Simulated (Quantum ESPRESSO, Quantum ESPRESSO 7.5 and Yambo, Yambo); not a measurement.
# A GW chain in Yambo: Cu2O (Cuprite)

Aim: the G0W0 gap of Cu2O (Cuprite) on LDA, step by step.

Program: Quantum ESPRESSO 7.5 and Yambo 5.3.0. Level of theory: LDA and many-body steps on it, plane waves. Results are calculated unless marked as measured.

The database entry behind the starting cell differs from later determinations by our own check (0.1 to 0.3 % short, probably kX units), so it need not match the best structure at ambient conditions.

In doubt: a PseudoDojo file used here is known to give poor structures and forces, which bears on pressures, cells, forces and phonons.

## 1. The structure

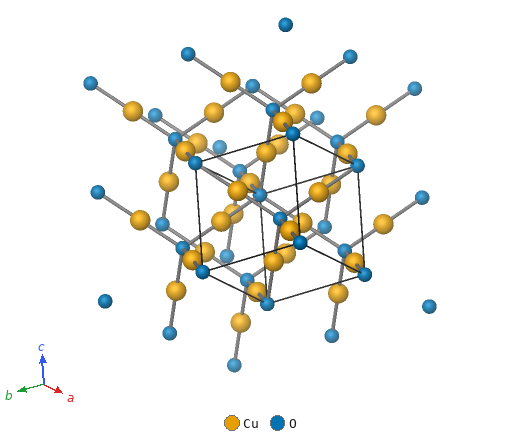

The starting structure, seen from a free direction (copper orange, oxygen blue). 2×2×2 cells are drawn. Bonds to atoms that aren't drawn are left out. Some periodic images of atoms are drawn too.

As a file:

```cif
data_structure
_symmetry_space_group_name_H-M 'Pn-3m:1'
_symmetry_Int_Tables_number 224
_cell_length_a 4.2600
_cell_length_b 4.2600
_cell_length_c 4.2600
_cell_angle_alpha 90.000
_cell_angle_beta 90.000
_cell_angle_gamma 90.000
_cell_volume 77.31
loop_
_atom_site_label
_atom_site_type_symbol
_atom_site_symmetry_multiplicity
_atom_site_Wyckoff_symbol
_atom_site_fract_x
_atom_site_fract_y
_atom_site_fract_z
_atom_site_occupancy
Cu1 Cu 4 b 0.25000 0.25000 0.25000 1
O1 O 2 a 0.00000 0.00000 0.00000 1
```

The cell and positions come from the Crystallography Open Database and are kept as given unless a step says otherwise.

## 2. Ground state

This step: Quantum ESPRESSO 7.5; DFT, LDA, plane waves, norm-conserving pseudopotentials.

The ground-state density comes first.

File pw.in:

```
&control
  calculation = 'scf'
  prefix = 'x'
  outdir = 'o'
  pseudo_dir = 'pseudo'
/
&system
  ibrav = 0
  nat = 6
  ntyp = 2
  ecutwfc = 76.0
  nbnd = 51
  force_symmorphic = .true.
/
&electrons
  conv_thr = 1e-10
  electron_maxstep = 80
  mixing_beta = 0.5
/
ATOMIC_SPECIES
  Cu 63.546 Cu.upf
  O 15.999 O.upf
CELL_PARAMETERS angstrom
  4.2600000000 0.0000000000 0.0000000000
  0.0000000000 4.2600000000 0.0000000000
  0.0000000000 0.0000000000 4.2600000000
ATOMIC_POSITIONS crystal
  Cu 0.2500000000 0.2500000000 0.2500000000
  Cu 0.2500000000 0.7500000000 0.7500000000
  Cu 0.7500000000 0.7500000000 0.2500000000
  Cu 0.7500000000 0.2500000000 0.7500000000
  O 0.0000000000 0.0000000000 0.0000000000
  O 0.5000000000 0.5000000000 0.5000000000
K_POINTS automatic
  6 6 6 0 0 0
```

Started as:

```console
$ OMP_NUM_THREADS=1 mpirun -n 4 pw.x -nk 4 -in pw.in > pw.out
```

Output:

```text
Program PWSCF v.7.5 starts

     This program is part of the open-source Quantum ESPRESSO suite
     for quantum simulation of materials; please cite
         "P. Giannozzi et al., J. Phys.:Condens. Matter 21 395502 (2009);
         "P. Giannozzi et al., J. Phys.:Condens. Matter 29 465901 (2017);
         "P. Giannozzi et al., J. Chem. Phys. 152 154105 (2020);
     in publications or presentations arising from this work. More details at
     Message from routine setup:
     using ibrav=0 with symmetry is DISCOURAGED, use correct ibrav instead

     G-vector sticks info

     bravais-lattice index     =            0
     lattice parameter (alat)  =       8.0502  a.u.
     unit-cell volume          =     521.7055 (a.u.)^3
     number of atoms/cell      =            6
     number of atomic types    =            2
     number of electrons       =        88.00
     number of Kohn-Sham states=           51
     kinetic-energy cutoff     =      76.0000  Ry
     charge density cutoff     =     304.0000  Ry
     scf convergence threshold =      1.0E-10
     mixing beta               =       0.5000
     number of iterations used =            8  plain     mixing
     Exchange-correlation= SLA  PW   NOGX NOGC
                           (   1   4   0   0   0   0   0)

     celldm(1)=   8.050233  celldm(2)=   0.000000  celldm(3)=   0.000000
     celldm(4)=   0.000000  celldm(5)=   0.000000  celldm(6)=   0.000000

     crystal axes: (cart. coord. in units of alat)
               a(1) = (   1.000000   0.000000   0.000000 )
               a(2) = (   0.000000   1.000000   0.000000 )
               a(3) = (   0.000000   0.000000   1.000000 )

     reciprocal axes: (cart. coord. in units 2 pi/alat)
               b(1) = (  1.000000  0.000000  0.000000 )
               b(2) = (  0.000000  1.000000  0.000000 )
               b(3) = (  0.000000  0.000000  1.000000 )
     Pseudo is Norm-conserving + core correction, Zval = 19.0
     Generated using ONCVPSP code by D. R. Hamann
     Using radial grid of 1456 points,  6 beta functions with:
     Pseudo is Norm-conserving + core correction, Zval =  6.0
     Generated using ONCVPSP code by D. R. Hamann
     Using radial grid of  926 points,  5 beta functions with:
     Cu               19.00    63.54600     Cu( 1.00)
     O                 6.00    15.99900     O ( 1.00)

     24 Sym. Ops. (no inversion) found

   Cartesian axes

     site n.     atom                  positions (alat units)
         1        Cu     tau(   1) = (   0.2500000   0.2500000   0.2500000  )
         2        Cu     tau(   2) = (   0.2500000   0.7500000   0.7500000  )
         3        Cu     tau(   3) = (   0.7500000   0.7500000   0.2500000  )
         4        Cu     tau(   4) = (   0.7500000   0.2500000   0.7500000  )
         5        O      tau(   5) = (   0.0000000   0.0000000   0.0000000  )
         6        O      tau(   6) = (   0.5000000   0.5000000   0.5000000  )

     number of k points=    20
                       cart. coord. in units 2pi/alat
        k(    1) = (   0.0000000   0.0000000   0.0000000), wk =   0.0092593
        k(    2) = (   0.0000000   0.0000000   0.1666667), wk =   0.0555556
        k(    3) = (   0.0000000   0.0000000   0.3333333), wk =   0.0555556
        k(    4) = (   0.0000000   0.0000000  -0.5000000), wk =   0.0277778
        k(    5) = (   0.0000000   0.1666667   0.1666667), wk =   0.1111111
        k(    6) = (   0.0000000   0.1666667   0.3333333), wk =   0.2222222
        k(    7) = (   0.0000000   0.1666667  -0.5000000), wk =   0.1111111
        k(    8) = (   0.0000000   0.3333333   0.3333333), wk =   0.1111111
        k(    9) = (   0.0000000   0.3333333  -0.5000000), wk =   0.1111111
        k(   10) = (   0.0000000  -0.5000000  -0.5000000), wk =   0.0277778
     [... 8 further rows ...]
        k(   19) = (   0.3333333  -0.5000000  -0.5000000), wk =   0.0555556
        k(   20) = (  -0.5000000  -0.5000000  -0.5000000), wk =   0.0092593

     Dense  grid:    46753 G-vectors     FFT dimensions: (  45,  45,  45)

     Initial potential from superposition of free atoms

     starting charge      87.9991, renormalised to      88.0000
     Starting wfcs are   48 randomized atomic wfcs +    3 random wfcs

     per-process dynamical memory:    58.1 Mb

     Self-consistent Calculation

     iteration #  1     ecut=    76.00 Ry     beta= 0.50

     total energy              =   -1580.60212490 Ry
     estimated scf accuracy    <       1.99548913 Ry

     iteration #  2     ecut=    76.00 Ry     beta= 0.50

     total energy              =   -1581.23541311 Ry
     estimated scf accuracy    <       1.98313927 Ry

     iteration #  3     ecut=    76.00 Ry     beta= 0.50

     total energy              =   -1581.51176807 Ry
     estimated scf accuracy    <       0.03047587 Ry

     iteration #  4     ecut=    76.00 Ry     beta= 0.50

     total energy              =   -1581.52299978 Ry
     estimated scf accuracy    <       0.00612063 Ry

     iteration #  5     ecut=    76.00 Ry     beta= 0.50

     total energy              =   -1581.52228842 Ry
     estimated scf accuracy    <       0.00218502 Ry

     iteration #  6     ecut=    76.00 Ry     beta= 0.50

     total energy              =   -1581.52282532 Ry
     estimated scf accuracy    <       0.00017678 Ry

     iteration #  7     ecut=    76.00 Ry     beta= 0.50

     total energy              =   -1581.52282454 Ry
     estimated scf accuracy    <       0.00004783 Ry

     iteration #  8     ecut=    76.00 Ry     beta= 0.50

     total energy              =   -1581.52282743 Ry
     estimated scf accuracy    <       0.00000445 Ry

     iteration #  9     ecut=    76.00 Ry     beta= 0.50

     total energy              =   -1581.52282733 Ry
     estimated scf accuracy    <       0.00000123 Ry

     iteration # 10     ecut=    76.00 Ry     beta= 0.50

     total energy              =   -1581.52282742 Ry
     estimated scf accuracy    <       0.00000021 Ry

     iteration # 11     ecut=    76.00 Ry     beta= 0.50

     total energy              =   -1581.52282747 Ry
     estimated scf accuracy    <       0.00000001 Ry

     iteration # 12     ecut=    76.00 Ry     beta= 0.50

     End of self-consistent calculation

          k = 0.0000 0.0000 0.0000 (  5743 PWs)   bands (ev):

  -100.3338-100.3320-100.3320-100.3320 -58.3727 -58.3587 -58.3587 -58.3587
   -58.0867 -58.0867 -58.0781 -58.0781 -58.0781 -58.0769 -58.0769 -58.0769
    -8.9773  -8.1769   3.5452   3.5452   3.5452   6.0066   6.0220   6.0220
     6.0220   7.9400   7.9400   8.0238   8.0238   8.0238   8.9664   8.9664
     9.0709   9.0709   9.0709   9.2065   9.2065   9.2065   9.4654   9.4654
     9.4654  10.9200  10.9200  10.9200  11.4279  12.1139  12.1139  18.7375
    18.7375  18.7375  20.1468

          k = 0.0000 0.0000 0.1667 (  5823 PWs)   bands (ev):

  -100.3336-100.3322-100.3321-100.3321 -58.3735 -58.3599 -58.3598 -58.3598
   -58.0881 -58.0876 -58.0800 -58.0800 -58.0798 -58.0774 -58.0774 -58.0771
    -8.9234  -8.2299   3.6182   3.6474   3.6474   5.4389   5.7604   5.7604
     6.4489   7.9883   8.0207   8.0999   8.2299   8.2299   8.9505   8.9868
     9.0089   9.1025   9.1025   9.1074   9.2626   9.2626   9.3217   9.4333
     9.4333  10.0570  10.8472  10.8472  11.6668  12.5596  13.0294  18.3038
    18.6012  18.6013  18.8595

          k = 0.0000 0.0000 0.3333 (  5810 PWs)   bands (ev):

  -100.3333-100.3325-100.3321-100.3321 -58.3702 -58.3626 -58.3598 -58.3598
   -58.0858 -58.0851 -58.0815 -58.0800 -58.0800 -58.0791 -58.0774 -58.0774
    -8.7761  -8.3752   3.8465   3.9210   3.9210   4.7977   5.2478   5.2478
     6.9019   7.9072   8.1394   8.3841   8.5826   8.5826   8.7558   8.8333
     8.9076   9.0427   9.0544   9.0544   9.1990   9.2083   9.3550   9.3550
     9.5418   9.5418  10.6534  10.6534  12.3202  13.6294  13.6496  16.9094
    18.3265  18.3265  18.5281

          k = 0.0000 0.0000-0.5000 (  5846 PWs)   bands (ev):

     [... further k-points ...]

     highest occupied, lowest unoccupied level (ev):    10.9200   11.4279

!    total energy              =   -1581.52282747 Ry
     estimated scf accuracy    <          2.2E-11 Ry

     The total energy is the sum of the following terms:
     one-electron contribution =   -1037.38187371 Ry
     hartree contribution      =     556.76748042 Ry
     xc contribution           =    -200.53099371 Ry
     ewald contribution        =    -900.37744048 Ry

     convergence has been achieved in  12 iterations

     XML data file, charge density, pseudopotentials, collected wavefunctions

=------------------------------------------------------------------------------=
   JOB DONE.
=------------------------------------------------------------------------------=
```

Wall time 28 s (4 MPI ranks of Arm Neoverse V1, shared host); peak memory 0.45 GiB; 1.9 min of CPU time.

Numbers from this step:

* total energy: -21517.7143 eV
* gap: 0.5079 eV
* k of the valence top: 0, 0, 0
* k of the conduction bottom: 0, 0, 0
* least direct gap: 0.5079 eV

The gap is direct, at Γ.

## 3. Bands along the symmetry lines

The cheap functional maps the bands first; the places of the edges decide which points the dearer methods must see.

File pw.in:

```
&control
  calculation = 'bands'
  prefix = 'x'
  outdir = 'o'
  pseudo_dir = 'pseudo'
/
&system
  ibrav = 0
  nat = 6
  ntyp = 2
  ecutwfc = 76.0
  nbnd = 50
  force_symmorphic = .true.
/
&electrons
  conv_thr = 1e-9
  electron_maxstep = 80
  diago_full_acc = .true.
  diago_thr_init = 5e-6
/
ATOMIC_SPECIES
  Cu 63.546 Cu.upf
  O 15.999 O.upf
CELL_PARAMETERS angstrom
  4.2600000000 0.0000000000 0.0000000000
  0.0000000000 4.2600000000 0.0000000000
  0.0000000000 0.0000000000 4.2600000000
ATOMIC_POSITIONS crystal
  Cu 0.2500000000 0.2500000000 0.2500000000
  Cu 0.2500000000 0.7500000000 0.7500000000
  Cu 0.7500000000 0.7500000000 0.2500000000
  Cu 0.7500000000 0.2500000000 0.7500000000
  O 0.0000000000 0.0000000000 0.0000000000
  O 0.5000000000 0.5000000000 0.5000000000
K_POINTS crystal
  50
  0.00000000 0.00000000 0.00000000 1
  0.00000000 0.06250000 0.00000000 1
  0.00000000 0.12500000 0.00000000 1
  0.00000000 0.18750000 0.00000000 1
  0.00000000 0.25000000 0.00000000 1
  0.00000000 0.31250000 0.00000000 1
  0.00000000 0.37500000 0.00000000 1
  0.00000000 0.43750000 0.00000000 1
  0.00000000 0.50000000 0.00000000 1
  0.06250000 0.50000000 0.00000000 1
  0.12500000 0.50000000 0.00000000 1
  0.18750000 0.50000000 0.00000000 1
  0.25000000 0.50000000 0.00000000 1
  0.31250000 0.50000000 0.00000000 1
  0.37500000 0.50000000 0.00000000 1
  0.43750000 0.50000000 0.00000000 1
  0.50000000 0.50000000 0.00000000 1
  0.43750000 0.43750000 0.00000000 1
  0.37500000 0.37500000 0.00000000 1
  0.31250000 0.31250000 0.00000000 1
  0.25000000 0.25000000 0.00000000 1
  0.18750000 0.18750000 0.00000000 1
  0.12500000 0.12500000 0.00000000 1
  0.06250000 0.06250000 0.00000000 1
  0.00000000 0.00000000 0.00000000 1
  0.06250000 0.06250000 0.06250000 1
  0.12500000 0.12500000 0.12500000 1
  0.18750000 0.18750000 0.18750000 1
  0.25000000 0.25000000 0.25000000 1
  0.31250000 0.31250000 0.31250000 1
  0.37500000 0.37500000 0.37500000 1
  0.43750000 0.43750000 0.43750000 1
  0.50000000 0.50000000 0.50000000 1
  0.43750000 0.50000000 0.43750000 1
  0.37500000 0.50000000 0.37500000 1
  0.31250000 0.50000000 0.31250000 1
  0.25000000 0.50000000 0.25000000 1
  0.18750000 0.50000000 0.18750000 1
  0.12500000 0.50000000 0.12500000 1
  0.06250000 0.50000000 0.06250000 1
  0.00000000 0.50000000 0.00000000 1
  0.50000000 0.50000000 0.50000000 1
  0.50000000 0.50000000 0.43750000 1
  0.50000000 0.50000000 0.37500000 1
  0.50000000 0.50000000 0.31250000 1
  0.50000000 0.50000000 0.25000000 1
  0.50000000 0.50000000 0.18750000 1
  0.50000000 0.50000000 0.12500000 1
  0.50000000 0.50000000 0.06250000 1
  0.50000000 0.50000000 0.00000000 1
```

Output:

```text
[banner, memory and clock lines left out]
Program PWSCF v.7.5 starts

     Atomic positions and unit cell read from directory:
     o/x.save/

     Message from routine setup:
     using ibrav=0 with symmetry is DISCOURAGED, use correct ibrav instead

     G-vector sticks info

     bravais-lattice index     =            0
     lattice parameter (alat)  =       8.0502  a.u.
     unit-cell volume          =     521.7055 (a.u.)^3
     number of atoms/cell      =            6
     number of atomic types    =            2
     number of electrons       =        88.00
     number of Kohn-Sham states=           50
     kinetic-energy cutoff     =      76.0000  Ry
     charge density cutoff     =     304.0000  Ry
     Exchange-correlation= SLA  PW   NOGX NOGC
                           (   1   4   0   0   0   0   0)

     celldm(1)=   8.050233  celldm(2)=   0.000000  celldm(3)=   0.000000
     celldm(4)=   0.000000  celldm(5)=   0.000000  celldm(6)=   0.000000

     crystal axes: (cart. coord. in units of alat)
               a(1) = (   1.000000   0.000000   0.000000 )
               a(2) = (   0.000000   1.000000   0.000000 )
               a(3) = (   0.000000   0.000000   1.000000 )

     reciprocal axes: (cart. coord. in units 2 pi/alat)
               b(1) = (  1.000000  0.000000  0.000000 )
               b(2) = (  0.000000  1.000000  0.000000 )
               b(3) = (  0.000000  0.000000  1.000000 )
     Pseudo is Norm-conserving + core correction, Zval = 19.0
     Generated using ONCVPSP code by D. R. Hamann
     Using radial grid of 1456 points,  6 beta functions with:
     Pseudo is Norm-conserving + core correction, Zval =  6.0
     Generated using ONCVPSP code by D. R. Hamann
     Using radial grid of  926 points,  5 beta functions with:
     Cu               19.00    63.54600     Cu( 1.00)
     O                 6.00    15.99900     O ( 1.00)

     24 Sym. Ops. (no inversion) found

   Cartesian axes

     site n.     atom                  positions (alat units)
         1        Cu     tau(   1) = (   0.2500000   0.2500000   0.2500000  )
         2        Cu     tau(   2) = (   0.2500000   0.7500000   0.7500000  )
         3        Cu     tau(   3) = (   0.7500000   0.7500000   0.2500000  )
         4        Cu     tau(   4) = (   0.7500000   0.2500000   0.7500000  )
         5        O      tau(   5) = (   0.0000000   0.0000000   0.0000000  )
         6        O      tau(   6) = (   0.5000000   0.5000000   0.5000000  )

     number of k points=    50
                       cart. coord. in units 2pi/alat
        k(    1) = (   0.0000000   0.0000000   0.0000000), wk =   0.0400000
        k(    2) = (   0.0000000   0.0625000   0.0000000), wk =   0.0400000
        k(    3) = (   0.0000000   0.1250000   0.0000000), wk =   0.0400000
[...]
[... 38 further rows ...]
        k(   49) = (   0.5000000   0.5000000   0.0625000), wk =   0.0400000
        k(   50) = (   0.5000000   0.5000000   0.0000000), wk =   0.0400000

     Dense  grid:    46753 G-vectors     FFT dimensions: (  45,  45,  45)

     The potential is recalculated from file :
     o/x.save/charge-density

     Starting wfcs are   48 randomized atomic wfcs +    2 random wfcs

     Band Structure Calculation

     End of band structure calculation

          k = 0.0000 0.0000 0.0000 (  5743 PWs)   bands (ev):

  -100.3338-100.3320-100.3320-100.3320 -58.3727 -58.3586 -58.3586 -58.3586
   -58.0867 -58.0867 -58.0781 -58.0781 -58.0781 -58.0769 -58.0769 -58.0769
    -8.9773  -8.1769   3.5452   3.5452   3.5452   6.0066   6.0220   6.0220
     6.0220   7.9401   7.9401   8.0238   8.0238   8.0238   8.9665   8.9665
[...]
18.7375  18.7375

          k = 0.0000 0.0625 0.0000 (  5823 PWs)   bands (ev):

  -100.3338-100.3321-100.3321-100.3321 -58.3738 -58.3598 -58.3598 -58.3595
[...]
18.7163  18.7163

          k = 0.0000 0.1250 0.0000 (  5823 PWs)   bands (ev):

  -100.3337-100.3322-100.3321-100.3321 -58.3736 -58.3599 -58.3599 -58.3596
[...]
18.6575  18.6575

[...]
k = 0.5000 0.5000 0.0625 (  5860 PWs)   bands (ev):

  -100.3326-100.3326-100.3325-100.3325 -58.3692 -58.3661 -58.3598 -58.3598
[...]
17.3186  17.3186

          k = 0.5000 0.5000 0.0000 (  5856 PWs)   bands (ev):

  -100.3326-100.3326-100.3325-100.3325 -58.3677 -58.3677 -58.3597 -58.3597
[...]
8.7550   8.7550   9.0457   9.0457   9.1068   9.1068   9.4841   9.4841
     9.7343   9.7343  10.2510  10.2510  12.8115  12.8115  14.7167  14.7167
    17.6160  17.6160

     XML data file, pseudopotentials, collected wavefunctions
```

The job ended after 14 s (4 MPI ranks; peak memory 0.31 GiB; 56 s of CPU time).

This step gave:

```yaml
gap: 0.5079 eV
k_of_the_valence_top: 0, 0, 0
k_of_the_conduction_bottom: 0, 0, 0
least_direct_gap: 0.5079 eV
```

The gap is 0.508 eV, as in the run before at this level.

The electronic bands at the labelled points (eV, zero at the top of the highest filled band):

```
    point  band 41  band 42  band 43  band 44  band 45  band 46  band 47  band 48
        Γ    -1.45     0.00     0.00     0.00     0.51     1.19     1.19     7.82
        X    -1.17    -1.17    -0.42    -0.42     2.23     2.23     4.21     4.21
        M    -1.19    -1.19    -0.67    -0.67     1.89     1.89     3.80     3.80
        Γ    -1.45     0.00     0.00     0.00     0.51     1.19     1.19     7.82
        R    -1.05    -0.54    -0.54    -0.54     2.40     2.40     2.40     4.81
        X    -1.17    -1.17    -0.42    -0.42     2.23     2.23     4.21     4.21
jump to R    -1.05    -0.54    -0.54    -0.54     2.40     2.40     2.40     4.81
        M    -1.19    -1.19    -0.67    -0.67     1.89     1.89     3.80     3.80
```

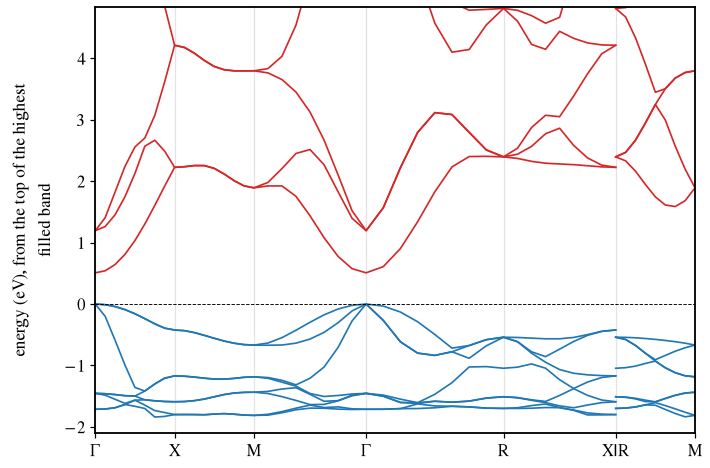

Electronic bands along the path; lines of filled and empty bands in two colours.

[end of part 1 of 3]

[Paths, hosts, dates, memory and timing lines, banners, echoed tables and standing remarks are left out of the program output.]

[Logs are printed without paths, hosts, clocks, repeated set-up lines and the standing remarks that a program may print on its own settings, such as how far it seeks lower states.]

[Runs of the session that timed out or met a known fault of the program may be left out.]

[Hosts, paths, dates, database ids (printed as entryN), source tags and the programs' standing remarks are cut or masked in the printed files.]
